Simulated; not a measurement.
Geometry relaxation of ReB₂

The run: geometry relaxation of ReB₂ (P6₃/mmc, 6 atoms in the cell). Method and program: DFT PBE, scalar-relativistic, plane waves, PAW, no spin polarisation.

The structure derives from an entry of the Crystallography Open Database. Figures and captions count atoms from 1; the log counts them from 0 in places.

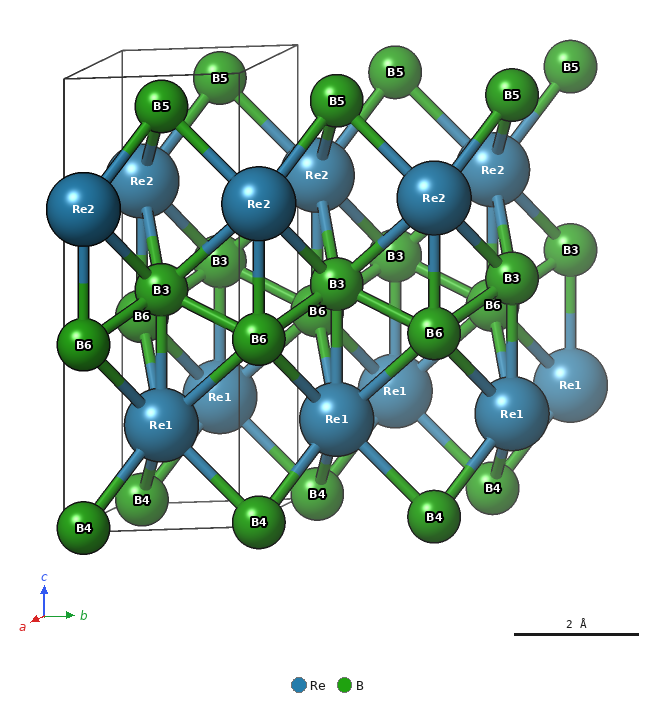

Figure 1. The input geometry (ball-and-stick view of the cell of the calculation, repeated 2 × 3 × 1, seen slightly off an axis; atoms are numbered from 1 in the order of the input). An atom can appear more than once, as a periodic image. Near neighbours in the periodic cell (some may lie outside the picture): Re has 8 B at 2.23 to 2.26 Å; B has 3 B at 1.82 Å and 4 Re at 2.23 to 2.26 Å.

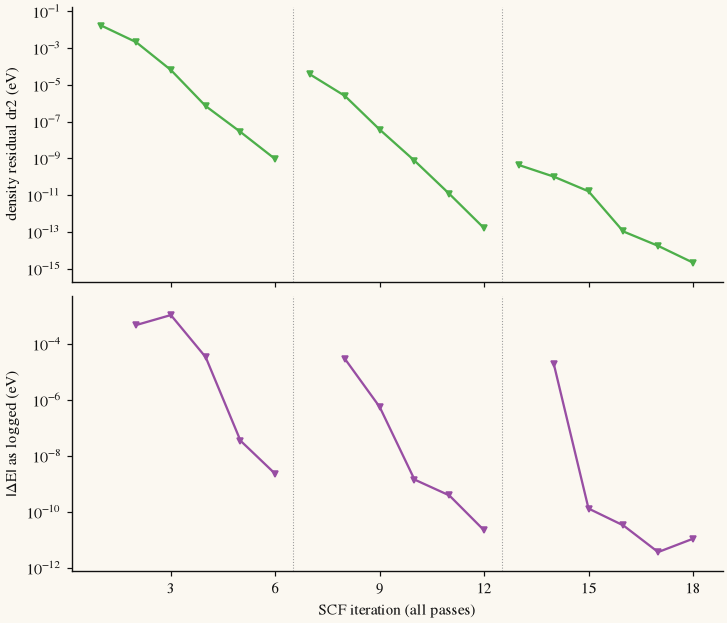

Figure 2. Convergence of the self-consistent field: density residual dr2 and size of the energy change against the SCF iteration. The dotted lines part the SCF passes of the relaxation: geometry steps, rejected trials and re-solves on a re-selected basis. The passes take 6, 6 and 6 iterations.

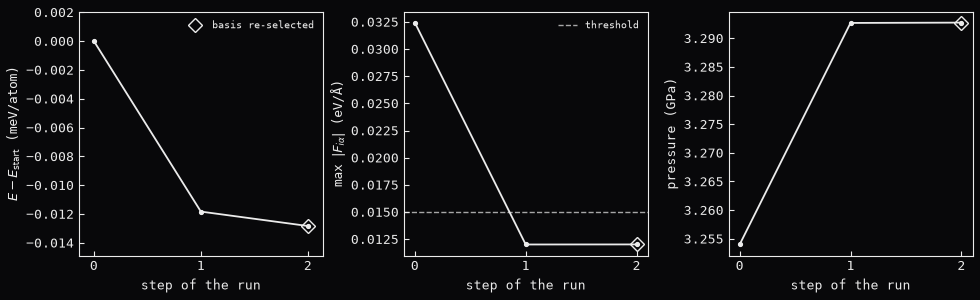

Figure 3. Progress of the relaxation, step by step (the first geometry is step 0 here and step 1 in the log). No atom moves by more than 0.005 Å relative to the cell. The space group stays P6_3/mmc (No. 194). The energy falls by next to nothing (0.0 meV per atom) in 1 geometry step. Largest force component: 0.032 eV/Å at the start, 0.012 eV/Å at the end. The pressure goes from 3.25 to 3.29 GPa. A last SCF at the same geometry on a re-selected plane-wave basis shifts the energy by next to nothing (0.0 meV per atom). (Atoms are counted from 1 in the order of the input.)

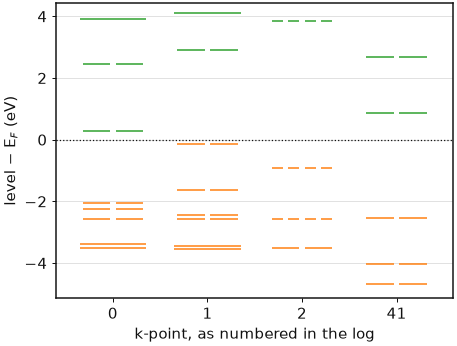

Figure 4. Kohn–Sham levels near the Fermi level (dotted) at the few k-points that the log prints; levels within 0.02 eV of each other stand side by side. The system is metallic on the full mesh.

The input that produced these results follows, with the program's output.

### The input
```yaml
crystal:
  lattice:
    - [2.8999991095, 0.0, 0.0]
    - [-1.4499995547, 2.5114728997, 0.0]
    - [0.0, 0.0, 7.4780018024]
  atoms:
    - { symbol: Re, position: [0.3333333333, 0.6666666667, 0.25] }
    - { symbol: Re, position: [0.6666666667, 0.3333333333, 0.75] }
    - { symbol: B, position: [0.3333333333, 0.6666666667, 0.548] }
    - { symbol: B, position: [0.6666666667, 0.3333333333, 0.048] }
    - { symbol: B, position: [0.3333333333, 0.6666666667, 0.952] }
    - { symbol: B, position: [0.6666666667, 0.3333333333, 0.452] }
basis:
  ecutwfc: 420
  ecutrho_ratio: 4
kpoints:
  mp_grid: { grid: [10, 10, 4] }
hamiltonian:
  xc: pbe
scf:
  occupations: { method: gaussian, width: 0.05 }
output:
  forces: true
  stress: true
  eigenvalues: true
relax:
  f_tol: 0.015
  max_steps: 40
  cell: { stress_tol: 0.15, fix: [volume] }
```

Run as:
```bash
dft run input.yaml --threads 4 --pin off --max-ram 8192MiB --backend cpu --events-out ev --progress --plain --runs-dir out
```

### Output
```
Engine: dft, aarch64-unknown-linux-gnu
Pseudopotentials: kind: paw
Pseudopotential: Re, paw, valence charge 15, recommended cutoff 420 eV (normal), Re.paw
Pseudopotential: B, paw, valence charge 3, recommended cutoff 420 eV (normal), B.paw
Functional definition: PBE
  parameter kappa = 0.804
  parameter beta = 0.06672455060314922
  exchange = pbe_x(kappa = kappa, mu = beta*pi^2/3)
  correlation = pbe_c(beta = beta)
Crystal: 6 atoms, lattice volume = 54.464 Å³
Basis set: ecut = 420 eV, 1057 PW (Γ), exchange–correlation on 40×40×100 points (8 copies of the dense FFT grid, shifted against one another)
Bands: 27, of which v1, the nominal top of the filled ones, is band 21 counted from 1 (20 counted from 0)
Symmetry: 24 space group operations
Space group: P63/mmc (ITA 194), of the structure as read, at distance tolerance 3.8e-5 Å
k-points: 42 of 400
Non-local potential: Re, projectors of the file, l = 0: 3, l = 1: 2, l = 2: 2, l = 3: 1
Non-local potential: B, projectors of the file, l = 0: 2, l = 1: 2, l = 2: 1
PAW form: soft (Blöchl's): semilocal exchange-correlation on the pseudo side does not see the compensation charge
PAW one-centre angular grid: Re, 590 points (default); XC on 64 Gauss nodes
PAW one-centre angular grid: B, 110 points (default); XC on 64 Gauss nodes
Initial density: superposition of atomic densities (neutral atoms: chi_scale 0, normalization atom), corrected by the library's trained network
Initial wavefunctions: pseudopotential atomic-orbital guess
Functional: x = pbe(κ = 0.804, μ = 0.2195149727645171), c = pbe(β = 0.06672455060314922)
SCF iter   1: F=—  HF=-22362.385780 eV  |F-HF|=—  |Δ(HF+E_count)|=         —  Δρ=7.56e-3  dr2=1.67e-2  ethr=1.77e-3  ⟨swp⟩=6.0  Hψ=4930  notcnv=0  defer=3
preconditioner: auto → none  [insulator: Δε(μ)=0.077 eV  Ē_g=8.816 eV  σ=0.050 eV  W_gap=0.72  n_scr=12 (ndim 8)  ℏωp=25.7 eV  f_vac=0.000  D(μ)=2.47/eV (n_scr^D=24)  ε∞_Penn≈9.5]
SCF iter   2: F=—  HF=-22362.386249 eV  |F-HF|=—  |Δ(HF+E_count)|=   4.69e-4  Δρ=3.48e-3  dr2=2.11e-3  ethr=3.98e-5  ⟨swp⟩=1.7  Hψ=1642  notcnv=0  defer=16
SCF iter   3: F=—  HF=-22362.387320 eV  |F-HF|=—  |Δ(HF+E_count)|=   1.07e-3  Δρ=6.67e-4  dr2=6.40e-5  ethr=5.01e-6  ⟨swp⟩=2.6  Hψ=1698  notcnv=0  defer=16
SCF iter   4: F=—  HF=-22362.387354 eV  |F-HF|=—  |Δ(HF+E_count)|=   3.36e-5  Δρ=4.94e-5  dr2=6.97e-7  ethr=1.52e-7  ⟨swp⟩=2.3  Hψ=1778  notcnv=0  defer=16
iter 5 did not close the SCF: its close was put off for the readings that it lacked (scf_convergence_deferred on its scf_iter line)
SCF iter   5: F=-22362.387354 eV  HF=-22362.387354 eV  |F-HF|=6.42e-9  |Δ(HF+E_count)|=   3.48e-8  Δρ=9.67e-6  dr2=2.72e-8  ethr=1.66e-9  ⟨swp⟩=2.0  Hψ=1870  notcnv=0  defer=16
SCF iter   6: F=-22362.387354 eV  HF=-22362.387354 eV  |F-HF|=3.97e-10  |Δ(HF+E_count)|=   2.26e-9  Δρ=2.14e-6  dr2=9.02e-10  ethr=6.47e-11  ⟨swp⟩=6.1  Hψ=4332  notcnv=0
SCF 1 converged in 6 iterations: F = -22362.387354 eV  dr2 = 9.02e-10
  greatest PAW one-centre occupation: 1.000 electrons in one spin orbital (limit 2), on the Re atom at site 1 (counted from 0), in its partial waves of l = 0
relax step   1: F+E_penalty+E_count = -22362.38735368 eV  Δ(F+E_penalty+E_count) = +0.000e0 eV  max|allowed force component| = 3.244e-2 eV/Å  Δτ_max = 0.0000 Å  P = +3.254 GPa  Ω = 54.464 Å³  fix = [volume]  reactions: volume +3.254 GPa  (6 SCF iters, dr2 threshold 1.00e-7 eV, accepted)
Initial density: handed on by an earlier stage of this run
Initial wavefunctions: those handed on with the density
iter 1 solved again at ethr=8.22e-8 eV; its pass at ethr=3.10e-3 eV (dr2=3.45e-5 eV) is discarded
SCF iter   1: F=—  HF=-22362.387455 eV  |F-HF|=—  |Δ(HF+E_count)|=         —  Δρ=1.87e-4  dr2=3.67e-5  ethr=8.22e-8  ⟨swp⟩=2.1  Hψ=5009  notcnv=0
preconditioner: auto → none  [insulator: Δε(μ)=0.081 eV  Ē_g=8.804 eV  σ=0.050 eV  W_gap=0.71  n_scr=12 (ndim 8)  ℏωp=25.7 eV  f_vac=0.000  D(μ)=1.92/eV (n_scr^D=12)  ε∞_Penn≈9.5]
SCF iter   2: F=—  HF=-22362.387426 eV  |F-HF|=—  |Δ(HF+E_count)|=   2.92e-5  Δρ=5.93e-5  dr2=2.49e-6  ethr=8.22e-8  ⟨swp⟩=2.4  Hψ=1618  notcnv=0
iter 3 did not close the SCF: its close was put off for the readings that it lacked (scf_convergence_deferred on its scf_iter line)
SCF iter   3: F=-22362.387425 eV  HF=-22362.387425 eV  |F-HF|=5.85e-9  |Δ(HF+E_count)|=   5.57e-7  Δρ=1.17e-5  dr2=3.67e-8  ethr=5.92e-9  ⟨swp⟩=2.2  Hψ=1541  notcnv=0
iter 4 did not close the SCF: its close was put off for the readings that it lacked (scf_convergence_deferred on its scf_iter line)
SCF iter   4: F=-22362.387425 eV  HF=-22362.387425 eV  |F-HF|=2.55e-10  |Δ(HF+E_count)|=   1.42e-9  Δρ=1.91e-6  dr2=7.45e-10  ethr=8.73e-11  ⟨swp⟩=2.2  Hψ=1603  notcnv=0
iter 5 did not close the SCF: its close was put off for the readings that it lacked (scf_convergence_deferred on its scf_iter line)
SCF iter   5: F=-22362.387425 eV  HF=-22362.387425 eV  |F-HF|=2.18e-11  |Δ(HF+E_count)|=  3.86e-10  Δρ=2.92e-7  dr2=1.17e-11  ethr=1.77e-12  ⟨swp⟩=2.5  Hψ=1832  notcnv=0
SCF iter   6: F=-22362.387425 eV  HF=-22362.387425 eV  |F-HF|=2.18e-11  |Δ(HF+E_count)|=  2.18e-11  Δρ=2.75e-8  dr2=1.58e-13  ethr=1.00e-12  ⟨swp⟩=1.0  Hψ=2436  notcnv=0
SCF 2 converged in 6 iterations: F = -22362.387425 eV  dr2 = 1.58e-13
relax step   2: F+E_penalty+E_count = -22362.38742503 eV  Δ(F+E_penalty+E_count) = -7.135e-5 eV  max|allowed force component| = 1.201e-2 eV/Å  Δτ_max = 0.0007 Å  P = +3.293 GPa  Ω = 54.464 Å³  energy of the carried Pulay correction = +8.713e-17 eV  fix = [volume]  reactions: volume +3.293 GPa  (6 SCF iters, dr2 threshold 9.65e-8 eV, accepted)
Initial wavefunctions: pseudopotential atomic-orbital guess (no wavefunctions were taken with the density)
iter 1 solved again at ethr=9.26e-9 eV; its pass at ethr=3.10e-3 eV (dr2=3.89e-6 eV) is discarded
SCF iter   1: F=—  HF=-22362.387451 eV  |F-HF|=—  |Δ(HF+E_count)|=         —  Δρ=2.40e-6  dr2=4.31e-10  ethr=9.26e-9  ⟨swp⟩=3.7  Hψ=8291  notcnv=0
preconditioner: auto → none  [insulator: Δε(μ)=0.082 eV  Ē_g=8.804 eV  σ=0.050 eV  W_gap=0.71  n_scr=12 (ndim 8)  ℏωp=25.7 eV  f_vac=0.000  D(μ)=1.89/eV (n_scr^D=10)  ε∞_Penn≈9.5]
iter 2 did not close the SCF: its close was put off for the readings that it lacked (scf_convergence_deferred on its scf_iter line)
SCF iter   2: F=-22362.387431 eV  HF=-22362.387431 eV  |F-HF|=1.60e-10  |Δ(HF+E_count)|=   1.96e-5  Δρ=1.04e-6  dr2=1.01e-10  ethr=1.03e-12  ⟨swp⟩=3.0  Hψ=2497  notcnv=0
iter 3 did not close the SCF: its close was put off for the readings that it lacked (scf_convergence_deferred on its scf_iter line)
SCF iter   3: F=-22362.387431 eV  HF=-22362.387431 eV  |F-HF|=4.37e-11  |Δ(HF+E_count)|=  1.31e-10  Δρ=4.58e-7  dr2=1.61e-11  ethr=1.00e-12  ⟨swp⟩=1.0  Hψ=1134  notcnv=0
iter 4 did not close the SCF: its close was put off for the readings that it lacked (scf_convergence_deferred on its scf_iter line)
SCF iter   4: F=-22362.387431 eV  HF=-22362.387431 eV  |F-HF|=1.46e-11  |Δ(HF+E_count)|=  3.27e-11  Δρ=2.78e-8  dr2=1.05e-13  ethr=1.00e-12  ⟨swp⟩=1.0  Hψ=1134  notcnv=0
iter 5 did not close the SCF: its close was put off for the readings that it lacked (scf_convergence_deferred on its scf_iter line)
SCF iter   5: F=-22362.387431 eV  HF=-22362.387431 eV  |F-HF|=0.00e0  |Δ(HF+E_count)|=  3.64e-12  Δρ=8.52e-9  dr2=1.73e-14  ethr=1.00e-12  ⟨swp⟩=1.0  Hψ=1134  notcnv=0
SCF iter   6: F=-22362.387431 eV  HF=-22362.387431 eV  |F-HF|=1.09e-11  |Δ(HF+E_count)|=  1.09e-11  Δρ=3.13e-9  dr2=2.12e-15  ethr=1.00e-12  ⟨swp⟩=1.2  Hψ=2572  notcnv=0
SCF 3 converged in 6 iterations: F = -22362.387431 eV  dr2 = 2.12e-15
relax step   3: F+E_penalty+E_count = -22362.38743126 eV  Δ(F+E_penalty+E_count) = -6.234e-6 eV  max|allowed force component| = 1.202e-2 eV/Å  Δτ_max = 0.0000 Å  P = +3.293 GPa  Ω = 54.464 Å³  fix = [volume]  reactions: volume +3.293 GPa  stress off target by 1.11e-1 GPa on what of the cell is left free  SCF on the basis re-selected at this cell (its energy is not comparable with the rows above)  (6 SCF iters)
basis re-selected at this cell: Δ(F+E_penalty+E_count) = -6.234e-6 eV, ΔP = +0.000 GPa vs the last step (what re-selecting the basis moved, of the pressure what is left beyond the Pulay correction that the steps carried, after the strain that the cell walked since its last selection, with what the two solves' SCF thresholds leave and, on support functions, any second-order correction that the steps lacked; it is no measure of the basis error at this ecutwfc). This SCF's stress stands 1.11e-1 GPa from its target on what of the cell is left free (relax.cell.stress_tol is 1.50e-1 GPa) and its largest allowed force component is 1.20e-2 eV/Å (relax.f_tol is 1.50e-2 eV/Å): within both
SCF converged after 6 iterations
Free energy (F): -22362.387431 eV
Harris-Foulkes:  -22362.387431 eV  (|F-HF|=1.09e-11)
Internal energy: -22362.385065 eV  (E = F + TS)
E sigma→0 (E₀):  -22362.386248 eV
Entropy (-TS):   -0.002366 eV (-0.394 meV/atom)
Fermi energy:    18.329702 eV
--- Per-component energies (eV) ---
  E_band       = -188.345769
  E_kinetic    = 1284.967014
  E_local      = -2107.953113  (includes V_loc(G=0)·N_el)
  E_nonlocal   = 139.483627
  E_hartree    = 778.777649
  E_xc         = -940.386163
  E_vxc        = -765.913016  (∫ρ·V_xc dr)
  E_paw        = -17631.722481  (= ΣΔE_a)
  E_vpaw       = -296.485424  (= ΣTr[D̂ρ^β])
  E_aug_tail   = -0.000154  (compensation charges beyond the density's cutoff)
  E_ewald      = -3885.551445
  E_smearing   = -0.002366  (= −TS)
  E_closure    = 0.000000  (closes the sum)
  Σ components = -22362.387431   (vs F -22362.387431, Δ=0.00e0)
--- Forces (eV/Å), atoms counted from 1 ---
  atom   1  Re    -0.00000000     0.00000000     0.00000000
  atom   2  Re     0.00000000     0.00000000    -0.00000000
  atom   3  B      0.00000000     0.00000000    -0.01201508
  atom   4  B     -0.00000000     0.00000000    -0.01201508
  atom   5  B      0.00000000    -0.00000000     0.01201508
  atom   6  B     -0.00000000    -0.00000000     0.01201508
  max |Σ_I F_I| component: 3.47e-18 eV/Å
--- Stress (GPa, compression-positive) ---
        3.237313       0.000000      -0.000000
        0.000000       3.237313       0.000000
       -0.000000       0.000000       3.403565
  P = ⅓ Tr σ = 3.2927 GPa (32.927 kbar)
--- Band table (eV; the first three rows and the last of 42) ---
  k-point 0: bands = ["-61.7064", "-61.7062", "-23.8053", "-23.7797", "-23.3344", "-23.3344", "-23.3327", "-23.3327", "4.2242", "6.4601", "8.4675", "11.4811", "14.8117", "14.9348", "15.7678", "15.7678", "16.0958", "16.0958", "16.2799", "16.2799", "18.6188", "18.6188", "20.7726", "20.7726", "22.2442", "23.4546", "23.4546"]
  k-point 1: bands = ["-61.7064", "-61.7062", "-23.8015", "-23.7835", "-23.3341", "-23.3341", "-23.3330", "-23.3330", "4.4278", "5.8629", "9.1887", "11.1821", "14.8003", "14.8774", "15.7554", "15.7554", "15.8765", "15.8765", "16.7110", "16.7110", "18.1828", "18.1828", "21.2489", "21.2489", "22.4295", "23.0575", "23.0575"]
  k-point 2: bands = ["-61.7063", "-61.7063", "-23.7925", "-23.7925", "-23.3335", "-23.3335", "-23.3335", "-23.3335", "5.0118", "5.0118", "10.3322", "10.3322", "14.8057", "14.8057", "15.7625", "15.7625", "15.7625", "15.7625", "17.4085", "17.4085", "17.4085", "17.4085", "22.1708", "22.1708", "22.1708", "22.1708", "22.9515"]
  k-point 41: bands = ["-61.6627", "-61.6627", "-23.7894", "-23.7894", "-23.6901", "-23.6901", "-23.6776", "-23.6776", "9.1087", "9.1087", "10.9567", "10.9567", "11.5539", "11.5539", "13.6657", "13.6657", "14.3107", "14.3107", "15.7914", "15.7914", "19.1850", "19.1850", "21.0150", "21.0150", "23.2027", "23.2027", "25.7763"]
--- Relaxed structure (2 steps of the walk, 2 accepted, 1 SCFs on fresh bases) ---
  F+E_penalty+E_count = -22362.38743126 eV   max|allowed force component| = 1.202e-2 eV/Å   (the final SCF, on the basis selected at the relaxed cell)
  cell:  # Å, volume = 54.4643 Å³
    - [2.900470779973442, -2.8872308290259e-11, -8.726238638210328e-21]
    - [-1.450235389961717, 2.511881378405902, 4.363119319031661e-21]
    - [-2.2501671828785406e-20, 5.129273350423394e-33, 7.475569875675067]
  atoms:
    - { symbol: Re, position: [0.3333333333333333, 0.6666666666666666, 0.25] }
    - { symbol: Re, position: [0.6666666666666667, 0.3333333333333333, 0.7500000000000001] }
    - { symbol: B, position: [0.3333333333333333, 0.6666666666666666, 0.5479027948206397] }
    - { symbol: B, position: [0.6666666666666667, 0.3333333333333333, 0.04790279482063955] }
    - { symbol: B, position: [0.3333333333333333, 0.6666666666666666, 0.9520972051793605] }
    - { symbol: B, position: [0.6666666666666667, 0.3333333333333333, 0.45209720517936053] }
```

### Trajectory as extended XYZ (Å, eV, eV/Å), 3 frames, from step=1 to step=3
```
6
Lattice="2.9000 0.0000 0.0000 -1.4500 2.5115 0.0000 0.0000 0.0000 7.4780" Properties=species:S:1:pos:R:3:forces:R:3 step=1 energy=-22362.38735 pressure_GPa=3.25
Re    0.0000    1.6743    1.8695    0.0000   0.0000   0.0000
Re    1.4500    0.8372    5.6085    0.0000   0.0000   0.0000
B     0.0000    1.6743    4.0979    0.0000   0.0000  -0.0324
B     1.4500    0.8372    0.3589    0.0000   0.0000  -0.0324
B     0.0000    1.6743    7.1191    0.0000   0.0000   0.0324
B     1.4500    0.8372    3.3801    0.0000   0.0000   0.0324
6
Lattice="2.9005 0.0000 0.0000 -1.4502 2.5119 0.0000 0.0000 0.0000 7.4756" Properties=species:S:1:pos:R:3:forces:R:3 step=2 energy=-22362.38743 pressure_GPa=3.29
Re    0.0000    1.6746    1.8689    0.0000   0.0000   0.0000
Re    1.4502    0.8373    5.6067    0.0000   0.0000   0.0000
B     0.0000    1.6746    4.0959    0.0000   0.0000  -0.0120
B     1.4502    0.8373    0.3581    0.0000   0.0000  -0.0120
B     0.0000    1.6746    7.1175    0.0000   0.0000   0.0120
B     1.4502    0.8373    3.3797    0.0000   0.0000   0.0120
6
Lattice="2.9005 0.0000 0.0000 -1.4502 2.5119 0.0000 0.0000 0.0000 7.4756" Properties=species:S:1:pos:R:3:forces:R:3 step=3 energy=-22362.38743 pressure_GPa=3.29
Re    0.0000    1.6746    1.8689    0.0000   0.0000   0.0000
Re    1.4502    0.8373    5.6067    0.0000   0.0000   0.0000
B     0.0000    1.6746    4.0959    0.0000   0.0000  -0.0120
B     1.4502    0.8373    0.3581    0.0000   0.0000  -0.0120
B     0.0000    1.6746    7.1175    0.0000   0.0000   0.0120
B     1.4502    0.8373    3.3797    0.0000   0.0000   0.0120
```

### Summary

- outcome: converged
- space group (tolerance 0.01 Å): P6₃/mmc (194)
- electrons treated: 42
- free energy: −22362.3874 eV
- Fermi energy: 18.330 eV
- gap on the k-point mesh: none (metallic)
- pressure: 3.29 GPa
- final volume: 54.46 Å³
- largest force (length of the vector) at the end: 0.012 eV/Å
- final cell: a = 2.900 Å, b = 2.900 Å, c = 7.476 Å, α = 90.00°, β = 90.00°, γ = 120.00°
- hardware: 4 threads of Arm Neoverse N1, 24 GiB of memory available, shared host
- wall time: 5.1 s (CPU time 19 s)
- peak memory: 0.38 GiB

### Notes

Spin–orbit coupling is left out, which matters for Re.
